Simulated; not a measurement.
# C3H11InS: trial inputs and their diagnosis

4 inputs were typed for C3H11InS. Each is run as it stands; the log then has to tell whether the result can be used.

Program: an electronic-structure code, Gaussian basis. Level of theory: the settings change from run to run. These are calculated values, not measurements.

1 further run of the same task is left out (for a known fault of the program). Runs told in other sessions of the task aren't counted.

## Step 1: The relaxed structure

The structure was relaxed beforehand with PBE0-D4 in a triple-zeta def2 set. In takes a core potential in def2 sets; no spin-orbit term is included.

SMILES `[CH3][In-]([CH3])([CH3])[SH2+]`, 16 atoms, charge 0, spin multiplicity 1.

Atoms are counted from 1 here; the program's logs count them from 0.

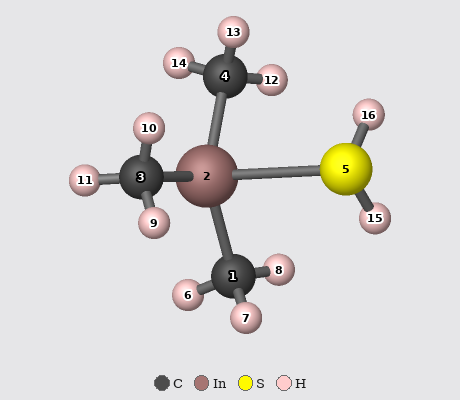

The geometry (carbon dark grey, indium brown, sulfur yellow, hydrogen pink); atoms are numbered from 1 in the order of the file.

## Step 2: Input 1

The input, in.yaml:

```yaml
crystal:
  periodic: [false, false, false]
  atoms:
    - {symbol: C, position_ang: [-0.772713, 1.301645, -1.562810]}
    - {symbol: In, position_ang: [0.293539, -0.118107, -0.308438]}
    - {symbol: C, position_ang: [2.350136, 0.271090, 0.254513]}
    - {symbol: C, position_ang: [-0.552519, -2.099412, -0.016303]}
    - {symbol: S, position_ang: [-0.473131, 1.481493, -2.307131]}
    - {symbol: H, position_ang: [-0.473131, 1.181493, -2.607131]}
    - {symbol: H, position_ang: [-0.548059, 2.330561, -1.272650]}
    - {symbol: H, position_ang: [-1.852736, 1.146909, -1.508447]}
    - {symbol: H, position_ang: [2.511568, 1.334685, 0.440000]}
    - {symbol: H, position_ang: [2.625258, -0.287407, 1.151180]}
    - {symbol: H, position_ang: [3.023257, -0.034480, -0.550609]}
    - {symbol: H, position_ang: [-1.644473, -2.070117, -0.025835]}
    - {symbol: H, position_ang: [-0.218893, -2.535714, 0.927936]}
    - {symbol: H, position_ang: [-0.232663, -2.768556, -0.819226]}
    - {symbol: H, position_ang: [-1.896787, 1.569773, 1.472909]}
    - {symbol: H, position_ang: [-1.698398, -0.169710, 2.314625]}
basis:
  gaussian: {orbitals: def2-SVPD}
hamiltonian: {xc: {name: revPBE}, dispersion: d4}
```

Run with:

```
$ dft run in.yaml --threads 4 --pin off --events-out ev --progress --plain --max-ram 11315MiB
```

Standard output:

```text
Functional definition: revPBE
  name "revPBE"
  cite "Zhang & Yang, Phys. Rev. Lett. 80, 890 (1998) doi:10.1103/PhysRevLett.80.890"
  cite "Perdew, Burke & Ernzerhof, Phys. Rev. Lett. 77, 3865 (1996) doi:10.1103/PhysRevLett.77.3865"
  parameter kappa = 1.245
  parameter beta = 0.06672455060314922
  exchange = pbe_x(kappa = kappa, mu = beta*pi^2/3)
  correlation = pbe_c(beta = beta)
1834 factors; their error is unknown
mean field evaluation 1: about -19052.9937 eV, gradient 1.5e2 eV
mean field evaluation 2: about -18744.6385 eV, gradient 2.9e2 eV
mean field evaluation 4: about -19081.3187 eV, gradient 6.8e1 eV
mean field evaluation 8: about -19100.6341 eV, gradient 2.8e1 eV
mean field evaluation 16: about -19106.0691 eV, gradient 1.6e0 eV
mean field evaluation 32: about -19105.9080 eV, gradient 5.1e-4 eV
mean field -19106.08992103 eV, -702.1358540251 hartree, gradient 1.2e-5 eV, S^2 0.000000; 1 other end points of the search recorded, 0 dependent functions left out
reference -19106.09002503 eV, -702.1358578468 hartree; 33, 33 occupied and 174, 174 virtual orbitals, 1834 factors
Total energy: -19107.03816599 eV, -702.1707013846 hartree
```

It took 7 s on 4 threads of Arm Neoverse V2, shared host.

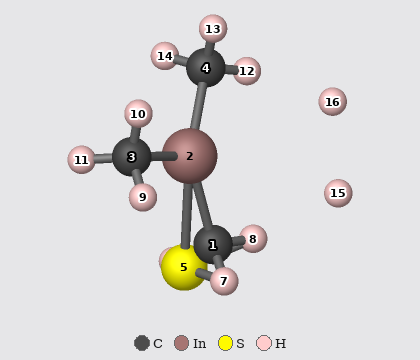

The geometry of this input.

Diagnosis: The run converged, but a converged run isn't a right one. One atom was put on top of another. The shortest distance is 0.42 Å (S5–H6), against 1.09 Å in the relaxed molecule. Its energy is no property of the relaxed molecule. Cure: restore the atom's position.

## Step 3: Input 2

The input, in.yaml:

```yaml
crystal:
  periodic: [false, false, false]
  atoms:
    - {symbol: C, position_ang: [-0.772713, 1.301645, -1.562810]}
    - {symbol: In, position_ang: [0.293539, -0.118107, -0.308438]}
    - {symbol: C, position_ang: [2.350136, 0.271090, 0.254513]}
    - {symbol: C, position_ang: [-0.552519, -2.099412, -0.016303]}
    - {symbol: S, position_ang: [-0.936290, 0.924546, 2.154687]}
    - {symbol: H, position_ang: [-0.473131, 1.181493, -2.607131]}
    - {symbol: H, position_ang: [-0.548059, 2.330561, -1.272650]}
    - {symbol: H, position_ang: [-1.852736, 1.146909, -1.508447]}
    - {symbol: H, position_ang: [2.511568, 1.334685, 0.440000]}
    - {symbol: H, position_ang: [2.625258, -0.287407, 1.151180]}
    - {symbol: H, position_ang: [3.023257, -0.034480, -0.550609]}
    - {symbol: H, position_ang: [-1.644473, -2.070117, -0.025835]}
    - {symbol: H, position_ang: [-0.218893, -2.535714, 0.927936]}
    - {symbol: H, position_ang: [-0.232663, -2.768556, -0.819226]}
    - {symbol: H, position_ang: [-1.896787, 1.569773, 1.472909]}
    - {symbol: H, position_ang: [-1.698398, -0.169710, 2.314625]}
basis:
  gaussian: {orbitals: def2-TZVP}
total_charge: -1
magnetization: {spin_polarized: true, initial_magnetization: 1}
hamiltonian: {xc: {name: B2PLYP}}
outputs: {forces: true}
```

Launched as before.

Standard output:

```text
Error: YAML parse error: error: line 25 column 1: unknown field `outputs`, expected one of crystal, accuracy, basis, kpoints, hamiltonian, magnetization, projection, total_charge, correlation, batch, efield, external_charges, scf, relax, neb, saddle, md, ramp, phonons, dielectric, real_time, elastic, magnetic_configurations, gw, evaluate, workflow, output, checkpoint, execution
  --> <input>:25:1
   |
23 | magnetization: {spin_polarized: true, initial_magnetization: 1}
24 | hamiltonian: {xc: {name: B2PLYP}}
25 | outputs: {forces: true}
   | ^ unknown field `outputs`, expected one of crystal, accuracy, basis, kpoints, hamiltonian, magnetization, projection, total_charge, correlation, batch, efield, external_charges, scf, relax, neb, saddle, md, ramp, phonons, dielectric, real_time, elastic, magnetic_configurations, gw, evaluate, workflow, output, checkpoint, execution
```

Wall time 0.05 s (4 threads of Arm Neoverse V2, shared host).

**Diagnosis.** Refused before any calculation. The input holds a key that doesn't belong there. It also asks for charge -1 and multiplicity 2, another species or state than the molecule above. To mend it, remove the key, or spell it as the input reference has it, and set charge and spin to those of the species named.

## Step 4: Input 3

The input, in.yaml:

```yaml
crystal:
  periodic: [false, false, false]
  atoms:
    - {symbol: C, position_ang: [-0.740254, 1.403036, -1.634605]}
    - {symbol: In, position_ang: [0.455875, -0.107480, -0.260746]}
    - {symbol: C, position_ang: [2.487899, 0.405724, 0.265725]}
    - {symbol: C, position_ang: [-0.598528, -2.144141, -0.067102]}
    - {symbol: S, position_ang: [-1.037337, 0.925379, 2.255665]}
    - {symbol: H, position_ang: [-0.624071, 1.226743, -2.462061]}
    - {symbol: H, position_ang: [-0.599117, 2.379251, -1.328741]}
    - {symbol: H, position_ang: [-1.731796, 1.238077, -1.481842]}
    - {symbol: H, position_ang: [2.402212, 1.254035, 0.458457]}
    - {symbol: H, position_ang: [2.442656, -0.005853, 1.097751]}
    - {symbol: H, position_ang: [2.877129, -0.053588, -0.584994]}
    - {symbol: H, position_ang: [-1.802767, -2.164198, -0.239802]}
    - {symbol: H, position_ang: [-0.002364, -2.639203, 0.847009]}
    - {symbol: H, position_ang: [-0.225262, -2.745145, -0.485350]}
    - {symbol: H, position_ang: [-1.636454, 1.679235, 1.425262]}
    - {symbol: H, position_ang: [-1.622424, -0.193082, 2.439588]}
basis:
  gaussian: {orbitals: STO-3G}
magnetization: {spin_polarized: true, initial_magnetization: 0}
hamiltonian: {xc: {name: B97}, pseudopotentials: {relativity: none}}
relax: {f_tol: 0.001, max_steps: 2}
output: {forces: true}
```

Launched as before.

Standard output:

```text
Functional definition: B97
  name "B97"
  cite "Becke, J. Chem. Phys. 107, 8554 (1997) doi:10.1063/1.475007"
  parameter cx = 0.1943
  parameter cx0 = 0.8094
  parameter cx1 = 0.5073
  parameter cx2 = 0.7481
  parameter css0 = 0.1737
  parameter css1 = 2.3487
  parameter css2 = -2.4868
  parameter cos0 = 0.9454
  parameter cos1 = 0.7471
  parameter cos2 = -4.5961
  exchange = spin_sum(e_x_unif_s*poly(b97_u_x, cx0, cx1, cx2)) + cx*exact_x
  correlation = spin_sum(e_c_pw_same_spin*poly(b97_u_same, css0, css1, css2))
      + integral(e_c_pw_opposite_spin*poly(b97_u_opposite, cos0, cos1, cos2))
872 factors; integrals over basis functions are off by at most 1.7e-5 eV
mean field evaluation 1: about -168643.1695 eV, gradient 1.5e1 eV
mean field evaluation 2: about -168643.3904 eV, gradient 1.5e1 eV
mean field evaluation 4: about -168644.8395 eV, gradient 5.5e-1 eV
mean field evaluation 8: about -168644.7382 eV, gradient 2.3e-2 eV
mean field -168644.73815920 eV, -6197.5798158415 hartree, gradient 8.3e-5 eV, S^2 0.000000; 0 other end points of the search recorded, 0 dependent functions left out
the calculation of the forces begins
reference -168644.73817891 eV, -6197.5798165656 hartree; 47, 47 occupied and 15, 15 virtual orbitals, 872 factors
relax step   1: F+E_penalty+E_count = -168644.73815920 eV  Δ(F+E_penalty+E_count) = +0.000e0 eV  max|allowed force component| = 1.931e1 eV/Å  Δτ_max = 0.0000 Å  (24 SCF iters, accepted)
these checks for a lower state are left out or cut short: starts, cluster_reference, orbital_swaps, neighbouring_geometries, increment
872 factors; integrals over basis functions are off by at most 1.9e-5 eV
mean field evaluation 16: about -168654.7412 eV, gradient 5.6e-3 eV
mean field -168654.62824759 eV, -6197.9432698860 hartree, gradient 2.2e-5 eV, S^2 0.000000; 0 other end points of the search recorded, 0 dependent functions left out
the calculation of the forces begins
reference -168654.62826784 eV, -6197.9432706302 hartree; 47, 47 occupied and 15, 15 virtual orbitals, 872 factors
relax step   2: F+E_penalty+E_count = -168654.62824759 eV  Δ(F+E_penalty+E_count) = -9.890e0 eV  max|allowed force component| = 3.101e0 eV/Å  Δτ_max = 0.1909 Å  (29 SCF iters, accepted)
Error: geometry relaxation did not converge after 2 steps: max|allowed force component| = 3.10e0 eV/Å (threshold 1.0e-3). Raise `relax.max_steps` over both its present limit and 2, loosen `relax.f_tol`, or start from a geometry closer to equilibrium. Where this run's directory can be resumed (`checkpoint.write`), a resume goes on for up to `relax.max_steps` more
```

Wall time 9 s (4 threads of Arm Neoverse V2, shared host).

What is wrong: It stopped unconverged. The relaxation is allowed too few steps for its threshold. The start was also shaken off the relaxed geometry, so there is far to go. Its coordinates are also moved off the relaxed structure (shortest distance 0.82 Å, against 1.09 Å), and have to be restored too. To mend it, raise relax.max_steps.

## Step 5: Input 4

The input, in.yaml:

```yaml
crystal:
  periodic: [false, false, false]
  atoms:
    - {symbol: C, position_ang: [-0.772713, 1.301645, -1.562810]}
    - {symbol: In, position_ang: [0.293539, -0.118107, -0.308438]}
    - {symbol: C, position_ang: [2.350136, 0.271090, 0.254513]}
    - {symbol: C, position_ang: [-0.552519, -2.099412, -0.016303]}
    - {symbol: S, position_ang: [-0.936290, 0.924546, 2.154687]}
    - {symbol: H, position_ang: [-0.473131, 1.181493, -2.607131]}
    - {symbol: H, position_ang: [-0.548059, 2.330561, -1.272650]}
    - {symbol: H, position_ang: [-1.852736, 1.146909, -1.508447]}
    - {symbol: H, position_ang: [2.511568, 1.334685, 0.440000]}
    - {symbol: H, position_ang: [2.625258, -0.287407, 1.151180]}
    - {symbol: H, position_ang: [3.023257, -0.034480, -0.550609]}
    - {symbol: H, position_ang: [-1.644473, -2.070117, -0.025835]}
    - {symbol: H, position_ang: [-0.218893, -2.535714, 0.927936]}
    - {symbol: H, position_ang: [-0.232663, -2.768556, -0.819226]}
    - {symbol: H, position_ang: [-1.896787, 1.569773, 1.472909]}
    - {symbol: H, position_ang: [-1.698398, -0.169710, 2.314625]}
basis:
  gaussian: {orbitals: def2-SVP}
hamiltonian: {xc: {name: PBE}}
correlation: {method: rpa}
md: {timestep: 2 fs, n_steps: 50, ensemble: nve, temperature: 700, initial_velocities: maxwell_boltzmann, seed: 651}
```

The command is unchanged.

Standard output:

```text
Error: forces are implemented only for Hartree–Fock and Kohn–Sham states of molecules, for MP2, coupled cluster and FCI on these and for active spaces without a correction or with SC-NEVPT2: ask for no forces
```

Wall time 0.05 s (4 threads of Arm Neoverse V2, shared host).

Diagnosis: The program refused the input. The last message tells what the program can't do with this input.

## Step 6: Summary

| input | level | ended | cause | time |
| --- | --- | --- | --- | --- |
| 1 | revPBE/def2-SVPD | converged | one atom was put on top of another | 7 s |
| 2 | B2PLYP/def2-TZVP | refused | the input holds a key that doesn't belong there | 0.05 s |
| 3 | B97/STO-3G | not converged | the relaxation is allowed too few steps for its threshold | 9 s |
| 4 | RPA/def2-SVP | refused | see the message | 0.05 s |

In words: 1 converged, 2 refused, 1 not converged. A refusal costs next to no computing time. The dangerous case is the input that converges on a wrong geometry, charge, spin, basis or grid: often only a look at the input shows it.
